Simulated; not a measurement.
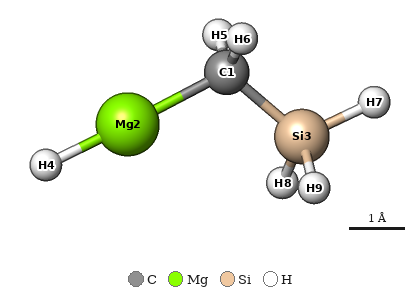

**Figure 1.** The structure as given in the input (ball-and-stick view, seen at a tilt; atoms are numbered from 1 in the order of the input). Sticks mark near contacts. Bond lengths as drawn: C–H 1.10 Å, C–Mg 2.09 Å, C–Si 1.85 Å, H–Mg 1.70 Å and H–Si 1.49 Å.

# CH6MgSi: single-point calculation

CH6MgSi, computed with RKS B3LYP-D4/def2-TZVPP.

The geometry comes from this level: PBE0-D4/def2-TZVP.

### The input
```yaml
crystal:
  periodic: [false, false, false]
  atoms:
    - {symbol: C, position_ang: [0.248405, 0.746988, -0.386567]}
    - {symbol: Mg, position_ang: [-1.725460, 0.665713, -1.057786]}
    - {symbol: Si, position_ang: [0.713063, -0.674284, 0.698873]}
    - {symbol: H, position_ang: [-3.330914, 0.631577, -1.625115]}
    - {symbol: H, position_ang: [0.911842, 0.776368, -1.259579]}
    - {symbol: H, position_ang: [0.393357, 1.688648, 0.156931]}
    - {symbol: H, position_ang: [2.117584, -0.669466, 1.206347]}
    - {symbol: H, position_ang: [0.522675, -1.967514, -0.025670]}
    - {symbol: H, position_ang: [-0.176993, -0.726704, 1.898287]}
basis:
  gaussian: {orbitals: def2-TZVPP}
hamiltonian: {xc: {name: B3LYP}, dispersion: d4}
```

Hardware: 2 threads of Arm Neoverse V1, 23 GiB of memory available, shared host.

Command:
```bash
dft run in.yaml --threads 2 --pin off --events-out ev --progress --plain --max-ram 4352MiB
```

### Log
```
Functional definition: B3LYP
  name "B3LYP"
  cite "Stephens, Devlin, Chabalowski & Frisch, J. Phys. Chem. 98, 11623 (1994) doi:10.1021/j100096a001"
  cite "Becke, Phys. Rev. A 38, 3098 (1988) doi:10.1103/PhysRevA.38.3098"
  cite "Lee, Yang & Parr, Phys. Rev. B 37, 785 (1988) doi:10.1103/PhysRevB.37.785"
  cite "Vosko, Wilk & Nusair, Can. J. Phys. 58, 1200 (1980) doi:10.1139/p80-159"
  parameter a0 = 0.2
  parameter ax = 0.72
  parameter ac = 0.81
  exchange = (1 - a0 - ax)*slater_x + ax*b88_x + a0*exact_x
  correlation = (1 - ac)*vwn_rpa_c + ac*lyp_c
1113 factors; their error is unknown
mean field evaluation 1: about -14449.3910 eV, gradient 6.1e1 eV
mean field evaluation 2: about -14434.6482 eV, gradient 8.4e1 eV
mean field evaluation 4: about -14458.3371 eV, gradient 2.6e0 eV
mean field evaluation 8: about -14458.3608 eV, gradient 2.0e-2 eV
mean field -14458.38415243 eV, -531.3358173570 hartree, gradient 7.0e-5 eV, S^2 0.000000; 0 other end points of the search recorded, 0 dependent functions left out
reference -14458.38445721 eV, -531.3358285574 hartree; 19, 19 occupied and 170, 170 virtual orbitals, 1113 factors
Total energy: -14458.64525622 eV, -531.3454127442 hartree
```

### Results in brief

- outcome: converged
- total energy: −14458.6453 eV
- mean-field energy: −14458.3845 eV
- dispersion energy: −0.2608 eV
- SCF solution under orbital rotations: stable
- wall time: 2.4 s (CPU time 4.6 s)
- peak memory: 0.29 GiB
